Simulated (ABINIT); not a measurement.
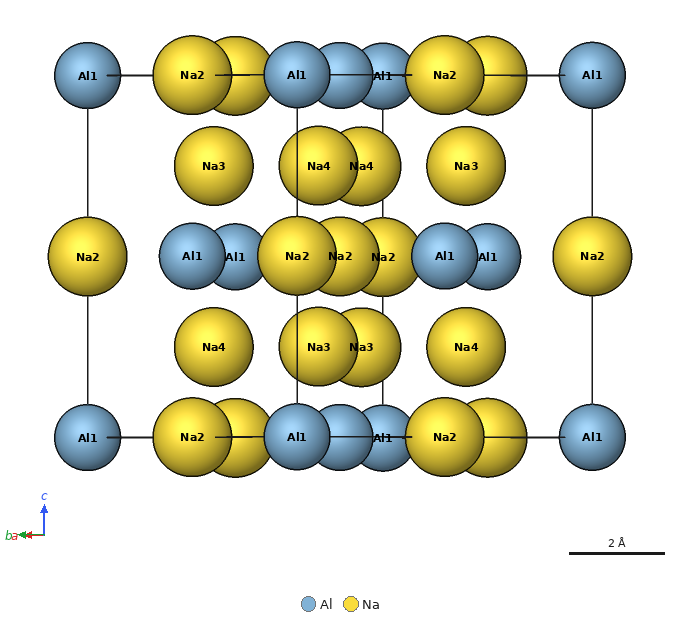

Figure 1. The input geometry (spheres-only view of the cell 4 times as large as that of the calculation, set on its symmetry axes, seen at an oblique angle; atoms are numbered from 1 in the order of the input). An atom can appear more than once, as a periodic image.

Optical-spectrum calculation, with input and output: Na₃Al (part 1 of 2)

System: Na₃Al (Fm-3m, 4 atoms in the cell).
Method: Kohn-Sham DFT of a periodic cell, LDA, HGH LDA, no spin polarisation (ABINIT 10.8.3).

The structure derives from a Materials Project entry.

Input
```
# Datasets
ndtset 3

# Pseudopotentials
pp_dirpath "./"
pseudos "Al.hgh, Na.hgh"

# Structure
acell 3*1.0
rprim
     0.0000000000     7.2433277946     7.2433277946
     7.2433277946     0.0000000000     7.2433277946
     7.2433277946     7.2433277946     0.0000000000
ntypat 2
znucl 13 11
natom 4
typat 1 2 2 2
xred
            0.0            0.0            0.0
            1/2            1/2            1/2
            3/4            3/4            3/4
            1/4            1/4            1/4

# Plane-wave basis
ecut 15.0

# k points
ngkpt 6 6 6
nshiftk 4
shiftk
     0.5000000000     0.5000000000     0.5000000000
     0.5000000000     0.0000000000     0.0000000000
     0.0000000000     0.5000000000     0.0000000000
     0.0000000000     0.0000000000     0.5000000000
istwfk *1

# Exchange and correlation
ixc 7

# Bands and occupations
occopt 7
tsmear 0.136 eV

# SCF cycle
nstep 80

# Output
iomode 3
prteig 0
prtebands 0

# Dataset 1: ground state
nband1 7
tolvrs1 1.0e-12
prtden1 1
prtwf1 0
kptopt1 1

# Dataset 2: empty bands at fixed density
iscf2 -3
getden2 1
nband2 15
nbdbuf2 4
tolwfr2 1.0e-12
nstep2 120
prtden2 0
kptopt2 1

# Dataset 3: wave functions and velocity matrix elements in the full zone
optdriver3 8
wfk_task3 "wfk_optics_fullbz"
getwfk3 2
nband3 11
kptopt3 1
prtevk3 1
inclvkb3 2
```

File optic.abi
```
&FILES
 ddkfile_1 = 'runo_DS3_1_EVK.nc',
 ddkfile_2 = 'runo_DS3_2_EVK.nc',
 ddkfile_3 = 'runo_DS3_3_EVK.nc',
 wfkfile = 'runo_DS3_WFK.nc'
/
&PARAMETERS
 broadening = 0.007350,
 domega = 0.002,
 maxomega = 0.8,
 scissor = 0.000000,
 tolerance = 0.002
/
&COMPUTATIONS
 num_lin_comp = 1,
 lin_comp = 11,
 num_nonlin_comp = 0
/
```

Hardware: 1 thread of Arm Neoverse V1, 24 GiB of memory available, shared host.

Command:
```bash
abinit run.abi > log 2>&1
optic optic.abi > optic.log 2>&1
```

The program's output
```
.Version 10.8.3 of ABINIT
 DATASET    1 : space group Fm -3 m (#225); Bravais cF (face-center cubic)
================================================================================
 Values of the parameters that define the memory need for DATASET  1.
     intxc =       0    ionmov =       0      iscf =       7    lmnmax =       3
     lnmax =       3     mgfft =      36  mpssoang =       2    mqgrid =    3001
     natom =       4  nloc_mem =       1    nspden =       1   nspinor =       1
    nsppol =       1      nsym =      48    n1xccc =       0    ntypat =       2
    occopt =       7   xclevel =       1
       mpw =        2128          nfft =       46656          nkpt =          28
================================================================================
================================================================================

 DATASET    2 : space group Fm -3 m (#225); Bravais cF (face-center cubic)
================================================================================
 Values of the parameters that define the memory need for DATASET  2.
     intxc =       0    ionmov =       0      iscf =      -3    lmnmax =       3
     lnmax =       3     mgfft =      36  mpssoang =       2    mqgrid =    3001
     natom =       4  nloc_mem =       1    nspden =       1   nspinor =       1
    nsppol =       1      nsym =      48    n1xccc =       0    ntypat =       2
    occopt =       7   xclevel =       1
       mpw =        2128          nfft =       46656          nkpt =          28
================================================================================
================================================================================

 DATASET    3 : space group Fm -3 m (#225); Bravais cF (face-center cubic)
================================================================================
 Values of the parameters that define the memory need for DATASET  3.
     intxc =       0    ionmov =       0      iscf =       7    lmnmax =       3
     lnmax =       3     mgfft =      36  mpssoang =       2    mqgrid =    3001
     natom =       4  nloc_mem =       1    nspden =       1   nspinor =       1
    nsppol =       1      nsym =      48    n1xccc =       0    ntypat =       2
    occopt =       7   xclevel =       1
       mpw =        2128          nfft =       46656          nkpt =          28
================================================================================
================================================================================

--------------------------------------------------------------------------------
------------- Echo of variables that govern the present computation ------------
--------------------------------------------------------------------------------
 -outvars: echo values of preprocessed input variables --------
            acell      1.0000000000E+00  1.0000000000E+00  1.0000000000E+00 Bohr
              amu      2.69815390E+01  2.29897680E+01
             ecut      1.50000000E+01 Hartree
           getden1          0
           getden2          1
           getden3          0
           getwfk1          0
           getwfk2          0
           getwfk3          2
             iscf1          7
             iscf2         -3
             iscf3          7
              ixc           7
           jdtset        1    2    3
         kptrlatt        6   -6    6     -6    6    6     -6   -6    6
          kptrlen      8.69199335E+01
            natom           4
            nband1          7
            nband2         15
            nband3         11
           nbdbuf1          0
           nbdbuf2          4
           nbdbuf3          0
           ndtset           3
            ngfft          36      36      36
             nkpt          28
            nstep1         80
            nstep2        120
            nstep3         80
             nsym          48
           ntypat           2
           occopt           7
        optdriver1          0
        optdriver2          0
        optdriver3          8
           prtden1          1
           prtden2          0
           prtden3          1
        prtebands           0
           prteig           0
           prtevk1          0
           prtevk2          0
           prtevk3          1
            prtwf1          0
            prtwf2          1
            prtwf3          1
            rprim      0.0000000000E+00  7.2433277946E+00  7.2433277946E+00
                       7.2433277946E+00  0.0000000000E+00  7.2433277946E+00
                       7.2433277946E+00  7.2433277946E+00  0.0000000000E+00
           shiftk      5.00000000E-01  5.00000000E-01  5.00000000E-01
          spgroup         225
           tolvrs1     1.00000000E-12
           tolvrs2     0.00000000E+00
           tolvrs3     0.00000000E+00
           tolwfr1     0.00000000E+00
           tolwfr2     1.00000000E-12
           tolwfr3     0.00000000E+00
           tsmear      4.99790782E-03 Hartree
            typat      1  2  2  2
         wfk_task1          0
         wfk_task2          0
         wfk_task3          7
           xangst      0.0000000000E+00  0.0000000000E+00  0.0000000000E+00
                       3.8330039974E+00  3.8330039974E+00  3.8330039974E+00
                       5.7495059961E+00  5.7495059961E+00  5.7495059961E+00
                       1.9165019987E+00  1.9165019987E+00  1.9165019987E+00
            xcart      0.0000000000E+00  0.0000000000E+00  0.0000000000E+00
                       7.2433277946E+00  7.2433277946E+00  7.2433277946E+00
                       1.0864991692E+01  1.0864991692E+01  1.0864991692E+01
                       3.6216638973E+00  3.6216638973E+00  3.6216638973E+00
             xred      0.0000000000E+00  0.0000000000E+00  0.0000000000E+00
                       5.0000000000E-01  5.0000000000E-01  5.0000000000E-01
                       7.5000000000E-01  7.5000000000E-01  7.5000000000E-01
                       2.5000000000E-01  2.5000000000E-01  2.5000000000E-01
            znucl       13.00000   11.00000

================================================================================

 chkinp: Checking input parameters for consistency, jdtset=   1.

 chkinp: Checking input parameters for consistency, jdtset=   2.

 chkinp: Checking input parameters for consistency, jdtset=   3.

================================================================================
== DATASET  1 ==================================================================

--- !DatasetInfo
iteration_state: {dtset: 1, }
dimensions: {natom: 4, nkpt: 28, mband: 7, nsppol: 1, nspinor: 1, nspden: 1, mpw: 2128, }
cutoff_energies: {ecut:  15.0, pawecutdg:  -1.0, }
electrons: {nelect:   6.00000000E+00, charge:   0.00000000E+00, occopt:   7.00000000E+00, tsmear:   4.99790782E-03, }
meta: {optdriver: 0, ionmov: 0, optcell: 0, iscf: 7, paral_kgb: 0, }
...

 Exchange-correlation functional for the present dataset will be:
  LDA: Perdew-Wang 92 LSD fit to Ceperley-Alder data - ixc=7
  J.P.Perdew and Y.Wang, PRB 45, 13244 (1992)

 Real(R)+Recip(G) space primitive vectors, cartesian coordinates (Bohr,Bohr^-1):
 R(1)=  0.0000000  7.2433278  7.2433278  G(1)= -0.0690290  0.0690290  0.0690290
 R(2)=  7.2433278  0.0000000  7.2433278  G(2)=  0.0690290 -0.0690290  0.0690290
 R(3)=  7.2433278  7.2433278  0.0000000  G(3)=  0.0690290  0.0690290 -0.0690290
 Unit cell volume ucvol=  7.6005394E+02 bohr^3
 Angles (23,13,12)=  6.00000000E+01  6.00000000E+01  6.00000000E+01 degrees

 getcut: wavevector=  0.0000  0.0000  0.0000  ngfft=  36  36  36
         ecut(hartree)=     15.000   => boxcut(ratio)=   2.01576

--- Pseudopotential description ------------------------------------------------
- pspini: atom type   1  psp file is ./Al.hgh
  13.00000   3.00000     10605                znucl, zion, pspdat
    3    1    1    0      2001   0.00000      pspcod,pspxc,lmax,lloc,mmax,r2well

 pspatm : COMMENT -
  the projectors are not normalized,
  so that the KB energies are not consistent with
  definition in PRB44, 8503 (1991).
  However, this does not influence the results obtained hereafter.

- pspini: atom type   2  psp file is ./Na.hgh
  11.00000   1.00000     10605                znucl, zion, pspdat
    3    1    1    0      2001   0.00000      pspcod,pspxc,lmax,lloc,mmax,r2well

 pspatm : COMMENT -
  the projectors are not normalized,
  so that the KB energies are not consistent with
  definition in PRB44, 8503 (1991).
  However, this does not influence the results obtained hereafter.

  -2.05398084E+02                                ecore*ucvol(ha*bohr**3)
--------------------------------------------------------------------------------

================================================================================

--- !BeginCycle
iteration_state: {dtset: 1, }
solver: {iscf: 7, nstep: 80, nline: 4, wfoptalg: 0, }
tolerances: {tolvrs: 1.00E-12, }
...

     iter   Etot(hartree)      deltaE(h)  residm     vres2
 ETOT  1  -2.7864343381685    -2.786E+00 5.413E-03 7.456E+00
 ETOT  2  -2.7888553396279    -2.421E-03 2.044E-03 5.727E-01
 ETOT  3  -2.7888824768501    -2.714E-05 2.994E-04 1.794E-02
 ETOT  4  -2.7888836856097    -1.209E-06 2.009E-04 2.022E-03
 ETOT  5  -2.7888839103033    -2.247E-07 9.020E-05 9.952E-05
 ETOT  6  -2.7888839246018    -1.430E-08 4.399E-05 6.547E-06
 ETOT  7  -2.7888839254418    -8.400E-10 1.704E-05 2.710E-07
 ETOT  8  -2.7888839254851    -4.334E-11 7.342E-06 4.771E-09
 ETOT  9  -2.7888839254860    -9.086E-13 2.763E-06 1.145E-11
 ETOT 10  -2.7888839254860     8.482E-14 2.126E-06 2.501E-13

 At SCF step   10       vres2   =  2.50E-13 < tolvrs=  1.00E-12 =>converged.

 Cartesian components of stress tensor (hartree/bohr^3)
  sigma(1 1)=  6.44198811E-05  sigma(3 2)=  0.00000000E+00
  sigma(2 2)=  6.44198811E-05  sigma(3 1)=  0.00000000E+00
  sigma(3 3)=  6.44198811E-05  sigma(2 1)=  0.00000000E+00
```

Timing: the ABINIT run behind this (4 atoms in its input) needed 36 s (wall time) on one thread of Arm Neoverse V1. The machine was shared with other jobs.
